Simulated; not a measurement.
**Run report: CHSi8, geometry relaxation (part 1 of 3)**

CHSi8 (slab, 10 atoms in the cell), computed with DFT LDA, scalar-relativistic, plane waves, PAW, PAW set soft_1, spin-polarised.

The structure derives from a Materials Project entry. The input holds or restrains some coordinates. Forces given for the steps count only the free coordinates. Figures and captions count atoms from 1; the log counts them from 0 in places.

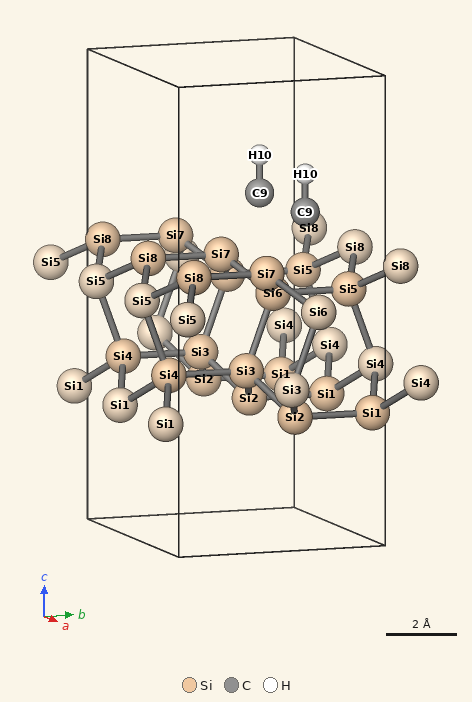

Fig. 1: The structure as given in the input (ball-and-stick view of the 2 × 1 repeat of the cell, with the vacuum cut short, seen slightly off an axis; neighbours outside the cell are drawn fainter; atoms are numbered from 1 in the order of the input). An atom can appear more than once, as a periodic image.

Input file
```yaml
crystal:
  lattice:
    - [3.8016851341, 0.0, 0.0]
    - [0.0, 6.2886938855, 0.0]
    - [0.0, 0.0, 20.7958973402]
  atoms:
    - { symbol: Si, position: [0.0, 0.9369639535, 0.1923456312] }
    - { symbol: Si, position: [0.0, 0.5630360465, 0.1923456312] }
    - { symbol: Si, position: [0.5, 0.4369639535, 0.245118154] }
    - { symbol: Si, position: [0.5, 0.0630360465, 0.245118154] }
    - { symbol: Si, position: [0.5, 0.9330298456, 0.3512004366] }
    - { symbol: Si, position: [0.5, 0.5669701544, 0.3512004366] }
    - { symbol: Si, position: [0.0, 0.4261576321, 0.3941112618] }
    - { symbol: Si, position: [0.0, 0.0738423679, 0.3941112618] }
    - { symbol: C, position: [0.3333333333, 0.7594909654, 0.4566235919], spin: 1.0 }
    - { symbol: H, position: [0.3333333333, 0.7594909654, 0.5095186405] }
basis:
  ecutwfc: 420
kpoints:
  mp_grid: { grid: [7, 4, 1] }
hamiltonian:
  xc: lda
  pseudopotentials: { kind: paw, paw: { folder: soft_1 } }
scf:
  occupations: { method: gaussian, width: 0.05 }
output:
  forces: true
  eigenvalues: true
  populations: true
  write_density: true
  write_potential: true
  elf: true
  volumetric_format: npy
magnetization:
  spin_polarized: true
relax:
  adjacent_minimum: "off"
  f_tol: 0.025
  max_steps: 16
  constraints: [{ sites: [0, 1, 2, 3, 4, 5, 6, 7] }, { sites: [8, 9], fix: xy }]
efield:
  axis: 3
  dipole_correction: true
  ramp_width: 0.04
```

Launched with:
```bash
dft run input.yaml --threads 2 --pin off --max-ram 6144MiB --backend cpu --events-out ev --progress --plain --runs-dir out
```

The program's output
```
Warning: [file] the record states the generating functional pbe (its physics header spells it `PBE`), which answers neither for hamiltonian.xc's functional nor for the lda family's — results may be inconsistent (PPs are generated against a specific XC)
Warning: [file] the record states the generating functional pbe (its physics header spells it `PBE`), which answers neither for hamiltonian.xc's functional nor for the lda family's — results may be inconsistent (PPs are generated against a specific XC)
Warning: [file] the record states the generating functional pbe (its physics header spells it `PBE`), which answers neither for hamiltonian.xc's functional nor for the lda family's — results may be inconsistent (PPs are generated against a specific XC)
Engine: dft, x86_64-unknown-linux-gnu
Pseudopotentials: kind: paw
Pseudopotential: Si, paw, valence charge 4, recommended cutoff 420 eV (normal), [file]
Pseudopotential: C, paw, valence charge 4, recommended cutoff 420 eV (normal), [file]
Pseudopotential: H, paw, valence charge 1, recommended cutoff 420 eV (normal), [file]
Functional definition: SPW92
  exchange = slater_x
  correlation = pw_c
Crystal: 10 atoms, lattice volume = 497.181 Å³
Basis set: ecut = 420 eV, 9765 PW (Γ)
Bands: 29, of which v1, the nominal top of the filled ones, is band 19 counted from 1 (18 counted from 0)
Symmetry: 1 space group operations
k-points: 15 of 28 (time reversal used)
Non-local potential: Si, projectors of the file, l = 0: 2, l = 1: 2, l = 2: 1
Non-local potential: C, projectors of the file, l = 0: 2, l = 1: 2, l = 2: 1
Non-local potential: H, projectors of the file, l = 0: 2, l = 1: 1
PAW form: soft (Blöchl's): semilocal exchange-correlation on the pseudo side does not see the compensation charge
PAW frozen core: Si, regenerated for the run's functional, and the local potential with it (the file was generated under x = pbe(κ = 0.804, μ = 0.2195149727645171), c = pbe(β = 0.06672455060314922))
PAW frozen core: C, regenerated for the run's functional, and the local potential with it (the file was generated under x = pbe(κ = 0.804, μ = 0.2195149727645171), c = pbe(β = 0.06672455060314922))
PAW one-centre angular grid: Si, 110 points (default); XC on 64 Gauss nodes
PAW one-centre angular grid: C, 110 points (default); XC on 64 Gauss nodes
PAW one-centre angular grid: H, 110 points (default); XC on 64 Gauss nodes
Initial density: superposition of atomic densities (neutral atoms: chi_scale 0, normalization atom)
Starting moments: Σ|m| = 1 μB on 1 of 10 sites
Initial wavefunctions: pseudopotential atomic-orbital guess
Functional: x = slater, c = lda
SCF iter   1: F=—  HF=-5121.037205 eV  |F-HF|=—  |Δ(HF+E_count)|=         —  Δρ=2.08e-2 (↑1.69e-2 ↓2.08e-2)  dr2=1.45e1  dr2_m=6.11e-2  M=0.561 μB ∫|m|=0.862 μB  β_m=0.30  ethr=3.10e-3  p=-0.000 e·Å  D=-2.88e-8 V/Å  ΔV_dip=0.00 eV  dr2_dipole=2.05e0  V_vac-E_F(+/−)=6.86/6.86 eV  ⟨swp⟩=11.1  Hψ=6770  notcnv=0  defer=18
efield: sawtooth ramp at fractional position 0.8309 (placed from the atoms, in the widest stretch of the axis that holds none; the zero of the levels goes with the place), width 0.0400; the density the first Hamiltonian is built on has a dipole p = -0.000 e·Å; the dipole correction subtracts the counter field D = -2.88e-8 V/Å, which shifts the + side's vacuum level by +0.00 eV against the − side's; the planar-averaged density in the ramp window peaks in size at 7.9e-7 e/Å³
preconditioner: auto → LDOS  [metal: Δε(μ)=0.002 eV  Ē_g=7.892 eV  σ=0.050 eV  W_gap=0.03  n_scr=38 (ndim 8)  ℏωp=10.1 eV  f_vac=0.538  D(μ)=6.81/eV (n_scr^D=28)]
spin=Collinear: LDOS preconditioning applied to the charge; magnetization (m = ρ↑ − ρ↓) channel mixes plain (no charge-response kernel on spin).
SCF iter   2: F=—  HF=-5119.826901 eV  |F-HF|=—  |Δ(HF+E_count)|=    1.21e0  Δρ=1.44e-2 (↑1.15e-2 ↓1.44e-2)  dr2=8.20e0  dr2_m=3.33e-2  M=0.518 μB ∫|m|=0.785 μB  β_m=0.30  ethr=3.10e-3  p=0.054 e·Å  D=1.98e-2 V/Å  ΔV_dip=-0.41 eV  dr2_dipole=1.63e0  V_vac-E_F(+/−)=6.13/6.54 eV  ⟨swp⟩=3.9  Hψ=1914  notcnv=0  defer=110  κ⁻¹=1.0e0(r=1)
SCF iter   3: F=—  HF=-5118.853024 eV  |F-HF|=—  |Δ(HF+E_count)|=   9.74e-1  Δρ=4.80e-3 (↑4.44e-3 ↓4.80e-3)  dr2=1.42e0  dr2_m=2.52e-2  M=0.432 μB ∫|m|=0.667 μB  β_m=0.30  ethr=3.10e-3  p=0.144 e·Å  D=5.26e-2 V/Å  ΔV_dip=-1.09 eV  dr2_dipole=5.23e-1  V_vac-E_F(+/−)=4.57/5.66 eV  ⟨swp⟩=3.2  Hψ=1712  notcnv=0  defer=110  κ⁻¹=8.0e-3(r=2)
SCF iter   4: F=—  HF=-5118.735002 eV  |F-HF|=—  |Δ(HF+E_count)|=   1.18e-1  Δρ=2.55e-3 (↑2.55e-3 ↓2.46e-3)  dr2=1.50e-1  dr2_m=1.47e-2  M=0.420 μB ∫|m|=0.608 μB  β_m=0.30  ethr=3.10e-3  p=0.080 e·Å  D=2.92e-2 V/Å  ΔV_dip=-0.61 eV  dr2_dipole=3.37e-2  V_vac-E_F(+/−)=4.64/5.25 eV  ⟨swp⟩=2.6  Hψ=1257  notcnv=0  defer=117  κ⁻¹=1.3e-3(r=3)
SCF iter   5: F=—  HF=-5118.733808 eV  |F-HF|=—  |Δ(HF+E_count)|=   1.19e-3  Δρ=2.32e-3 (↑2.32e-3 ↓1.96e-3)  dr2=8.06e-2  dr2_m=1.04e-2  M=0.372 μB ∫|m|=0.558 μB  β_m=0.30  ethr=4.05e-4  p=0.070 e·Å  D=2.53e-2 V/Å  ΔV_dip=-0.53 eV  dr2_dipole=1.18e-2  V_vac-E_F(+/−)=4.61/5.14 eV  ⟨swp⟩=2.3  Hψ=991  notcnv=0  defer=115  κ⁻¹=1.1e-3(r=4)
SCF iter   6: F=—  HF=-5118.723622 eV  |F-HF|=—  |Δ(HF+E_count)|=   1.02e-2  Δρ=1.42e-3 (↑1.42e-3 ↓1.26e-3)  dr2=7.74e-3  dr2_m=7.10e-3  M=0.347 μB ∫|m|=0.525 μB  β_m=0.30  ethr=2.18e-4  p=0.033 e·Å  D=1.20e-2 V/Å  ΔV_dip=-0.25 eV  dr2_dipole=5.20e-4  V_vac-E_F(+/−)=4.72/4.97 eV  ⟨swp⟩=2.7  Hψ=1293  notcnv=0  defer=115  κ⁻¹=9.4e-5(r=5)
SCF iter   7: F=—  HF=-5118.726129 eV  |F-HF|=—  |Δ(HF+E_count)|=   2.51e-3  Δρ=1.18e-3 (↑1.18e-3 ↓1.09e-3)  dr2=2.94e-3  dr2_m=5.37e-3  M=0.313 μB ∫|m|=0.493 μB  β_m=0.30  ethr=2.09e-5  p=0.026 e·Å  D=9.42e-3 V/Å  ΔV_dip=-0.20 eV  dr2_dipole=1.09e-4  V_vac-E_F(+/−)=4.76/4.96 eV  ⟨swp⟩=2.2  Hψ=1312  notcnv=0  defer=115  κ⁻¹=5.7e-5(r=6)
SCF iter   8: F=—  HF=-5118.728384 eV  |F-HF|=—  |Δ(HF+E_count)|=   2.25e-3  Δρ=1.02e-3 (↑1.02e-3 ↓9.24e-4)  dr2=6.59e-4  dr2_m=4.16e-3  M=0.284 μB ∫|m|=0.466 μB  β_m=0.30  ethr=7.94e-6  p=0.020 e·Å  D=7.31e-3 V/Å  ΔV_dip=-0.15 eV  dr2_dipole=2.03e-6  V_vac-E_F(+/−)=4.78/4.93 eV  ⟨swp⟩=2.4  Hψ=1209  notcnv=0  defer=115  κ⁻¹=1.3e-5(r=7)
SCF iter   9: F=—  HF=-5118.730335 eV  |F-HF|=—  |Δ(HF+E_count)|=   1.95e-3  Δρ=8.78e-4 (↑8.78e-4 ↓8.14e-4)  dr2=1.75e-4  dr2_m=3.24e-3  M=0.261 μB ∫|m|=0.443 μB  β_m=1.01  ethr=1.78e-6  p=0.018 e·Å  D=6.69e-3 V/Å  ΔV_dip=-0.14 eV  dr2_dipole=5.66e-6  V_vac-E_F(+/−)=4.79/4.93 eV  ⟨swp⟩=2.2  Hψ=1302  notcnv=0  defer=115
Mixer restart at iter 9: flushing history
spin-set hold released at iteration 9 (site moments contracting): the magnetisation degrees of freedom join the quasi-Newton model from the next iteration; the mixer history was flushed
SCF iter  10: F=—  HF=-5118.734360 eV  |F-HF|=—  |Δ(HF+E_count)|=   4.03e-3  Δρ=6.30e-4 (↑6.30e-4 ↓4.69e-4)  dr2=4.01e-4  dr2_m=1.33e-3  M=0.202 μB ∫|m|=0.378 μB  β_m=0.55  ethr=4.73e-7  p=0.018 e·Å  D=6.68e-3 V/Å  ΔV_dip=-0.14 eV  dr2_dipole=1.22e-5  V_vac-E_F(+/−)=4.79/4.93 eV  ⟨swp⟩=3.2  Hψ=1821  notcnv=0  defer=115
density mixer auto → msr1: a metal under ldos (density of states about μ 0.85 of a free-electron gas's, 38 screened modes)
SCF iter  11: F=—  HF=-5118.736574 eV  |F-HF|=—  |Δ(HF+E_count)|=   2.21e-3  Δρ=5.34e-4 (↑5.34e-4 ↓2.94e-4)  dr2=8.61e-4  dr2_m=7.63e-4  M=0.169 μB ∫|m|=0.319 μB  β_m=0.78  ethr=4.73e-7  p=0.018 e·Å  D=6.53e-3 V/Å  ΔV_dip=-0.14 eV  dr2_dipole=1.52e-4  V_vac-E_F(+/−)=4.78/4.92 eV  ⟨swp⟩=3.4  Hψ=1680  notcnv=0  defer=115
SCF iter  12: F=—  HF=-5118.737624 eV  |F-HF|=—  |Δ(HF+E_count)|=   1.05e-3  Δρ=4.53e-4 (↑4.53e-4 ↓2.94e-4)  dr2=3.89e-4  dr2_m=6.16e-4  M=0.154 μB ∫|m|=0.281 μB  β_m=0.61  ethr=4.73e-7  p=0.018 e·Å  D=6.51e-3 V/Å  ΔV_dip=-0.14 eV  dr2_dipole=6.73e-5  V_vac-E_F(+/−)=4.78/4.92 eV  ⟨swp⟩=2.1  Hψ=1315  notcnv=0  defer=115
SCF iter  13: F=—  HF=-5118.739679 eV  |F-HF|=—  |Δ(HF+E_count)|=   2.06e-3  Δρ=3.70e-4 (↑3.70e-4 ↓1.95e-4)  dr2=9.15e-4  dr2_m=3.41e-4  M=0.106 μB ∫|m|=0.181 μB  β_m=0.48  ethr=4.73e-7  p=0.018 e·Å  D=6.40e-3 V/Å  ΔV_dip=-0.13 eV  dr2_dipole=1.71e-4  V_vac-E_F(+/−)=4.78/4.91 eV  ⟨swp⟩=3.2  Hψ=1834  notcnv=0  defer=115
SCF iter  14: F=—  HF=-5118.741107 eV  |F-HF|=—  |Δ(HF+E_count)|=   1.43e-3  Δρ=1.99e-4 (↑7.21e-5 ↓1.99e-4)  dr2=4.28e-4  dr2_m=7.24e-5  M=0.049 μB ∫|m|=0.074 μB  β_m=0.64  ethr=4.73e-7  p=0.018 e·Å  D=6.38e-3 V/Å  ΔV_dip=-0.13 eV  dr2_dipole=9.37e-5  V_vac-E_F(+/−)=4.77/4.91 eV  ⟨swp⟩=3.3  Hψ=1919  notcnv=0  defer=115
SCF iter  15: F=—  HF=-5118.741405 eV  |F-HF|=—  |Δ(HF+E_count)|=   2.98e-4  Δρ=1.58e-4 (↑1.07e-4 ↓1.58e-4)  dr2=1.06e-3  dr2_m=1.62e-5  M=0.022 μB ∫|m|=0.029 μB  β_m=0.64  ethr=4.73e-7  p=0.017 e·Å  D=6.35e-3 V/Å  ΔV_dip=-0.13 eV  dr2_dipole=2.36e-4  V_vac-E_F(+/−)=4.77/4.91 eV  ⟨swp⟩=2.1  Hψ=1353  notcnv=0  defer=115
SCF iter  16: F=—  HF=-5118.741358 eV  |F-HF|=—  |Δ(HF+E_count)|=   4.77e-5  Δρ=7.03e-5 (↑4.08e-5 ↓7.03e-5)  dr2=7.67e-5  dr2_m=1.10e-5  M=0.017 μB ∫|m|=0.027 μB  β_m=0.59  ethr=4.73e-7  p=0.017 e·Å  D=6.32e-3 V/Å  ΔV_dip=-0.13 eV  dr2_dipole=1.46e-5  V_vac-E_F(+/−)=4.77/4.91 eV  ⟨swp⟩=1.9  Hψ=991  notcnv=0  defer=115
SCF iter  17: F=—  HF=-5118.741397 eV  |F-HF|=—  |Δ(HF+E_count)|=   3.90e-5  Δρ=2.29e-5 (↑1.98e-5 ↓2.29e-5)  dr2=2.87e-5  dr2_m=4.41e-7  M=0.002 μB ∫|m|=0.003 μB  β_m=0.58  ethr=2.07e-7  p=0.017 e·Å  D=6.29e-3 V/Å  ΔV_dip=-0.13 eV  dr2_dipole=6.41e-6  V_vac-E_F(+/−)=4.77/4.91 eV  ⟨swp⟩=2.0  Hψ=1317  notcnv=0  defer=115
SCF iter  18: F=—  HF=-5118.741398 eV  |F-HF|=—  |Δ(HF+E_count)|=   1.34e-6  Δρ=5.94e-6 (↑5.87e-6 ↓5.94e-6)  dr2=1.52e-6  dr2_m=5.53e-8  M=-0.000 μB ∫|m|=0.001 μB  β_m=0.62  ethr=4.22e-8  p=0.017 e·Å  D=6.29e-3 V/Å  ΔV_dip=-0.13 eV  dr2_dipole=2.82e-7  V_vac-E_F(+/−)=4.77/4.91 eV  ⟨swp⟩=26.0  Hψ=10441  notcnv=0
SCF iter  19: F=—  HF=-5118.741399 eV  |F-HF|=—  |Δ(HF+E_count)|=   6.66e-7  Δρ=2.25e-6 (↑2.11e-6 ↓2.25e-6)  dr2=3.20e-8  dr2_m=1.62e-8  M=-0.000 μB ∫|m|=0.001 μB  β_m=0.76  ethr=4.11e-9  p=0.017 e·Å  D=6.29e-3 V/Å  ΔV_dip=-0.13 eV  dr2_dipole=1.43e-9  V_vac-E_F(+/−)=4.77/4.91 eV  ⟨swp⟩=12.4  Hψ=6541  notcnv=0
iter 20 did not close the SCF: its close was put off for the exchange–correlation potential of the local minority spin (scf_convergence_deferred on its scf_iter line)
SCF iter  20: F=-5118.741399 eV  HF=-5118.741399 eV  |F-HF|=5.86e-9  |Δ(HF+E_count)|=   1.54e-7  Δρ=1.18e-6 (↑1.18e-6 ↓5.96e-7)  dr2=1.65e-8  dr2_m=1.54e-9  M=-0.000 μB ∫|m|=0.000 μB  β_m=0.85  ethr=8.66e-11  p=0.017 e·Å  D=6.30e-3 V/Å  ΔV_dip=-0.13 eV  dr2_dipole=1.73e-9  V_vac-E_F(+/−)=4.77/4.91 eV  ⟨swp⟩=11.0  Hψ=5917  notcnv=0
SCF iter  21: F=-5118.741399 eV  HF=-5118.741399 eV  |F-HF|=1.26e-9  |Δ(HF+E_count)|=   1.06e-8  Δρ=3.00e-7 (↑3.00e-7 ↓2.38e-7)  dr2=1.92e-9  dr2_m=1.80e-10  M=-0.000 μB ∫|m|=0.000 μB  ethr=4.45e-11  p=0.017 e·Å  D=6.30e-3 V/Å  ΔV_dip=-0.13 eV  dr2_dipole=3.33e-10  V_vac-E_F(+/−)=4.77/4.91 eV  ⟨swp⟩=7.4  Hψ=5428  notcnv=0
WARN: the starting moments were not kept: the SCF closed with an absolute magnetisation of 8.2e-5 μB, where they sum to 1 μB in size (1 site). That is at most 0.1 of that sum. Measured as dr2_m measures the in/out step, that magnetisation stands 5.7e-10 eV from none, at or under the dr2_threshold of 1.6e-5 eV: it is no larger than a step whose dr2_m would equal this threshold. The system may hold no moment; this SCF shows only that its start led to no more than that. To try another start: raise the starting moments (crystal.atoms[].spin, magnetization.per_species, magnetization.initial_magnetization, or on a non-collinear deck that types none of these the spinor_matrix: blocks that start its atoms; where the total moment is fixed, keep their sum and leave initial_magnetization as it is; typed ones take the place of any that the run laid by itself, positive ones on a crystal's lanthanoids without a Hubbard term where scf.initial_density.shell_occupations: [] is typed) or, if the notice of its spin-set hold's release reads "site moments contracting" or "site moments show no strong build", lengthen the hold (scf.mixing.spin_hold: { on: { confirm: 4 } }). Each may lead to a state that holds a moment. A second SCF, from the converged charge density, with the starting moments and any scf.initial_density.shell_occupations laid on it anew, would have followed, and was not run: the deck does not ask for one (magnetization.retry_lost_moments is false, the default). To let it run, set magnetization.retry_lost_moments: true and run the deck again, where that key's refused combinations let it; where memory then withholds it, that run's warning says so.
SCF 1 converged in 21 iterations: F = -5118.741399 eV  dr2 = 1.92e-9
  greatest PAW one-centre occupation: 0.690 electrons in one spin orbital (limit 2), on the C atom at site 8 (counted from 0), in its partial waves of l = 0
```

Cost: the LDA relaxation behind this (10 atoms in its input) took 1.9 min on 2 threads of AMD EPYC 9R45 (Zen 5), with a peak memory of 0.91 GiB. The host was shared, and the program was a development build.
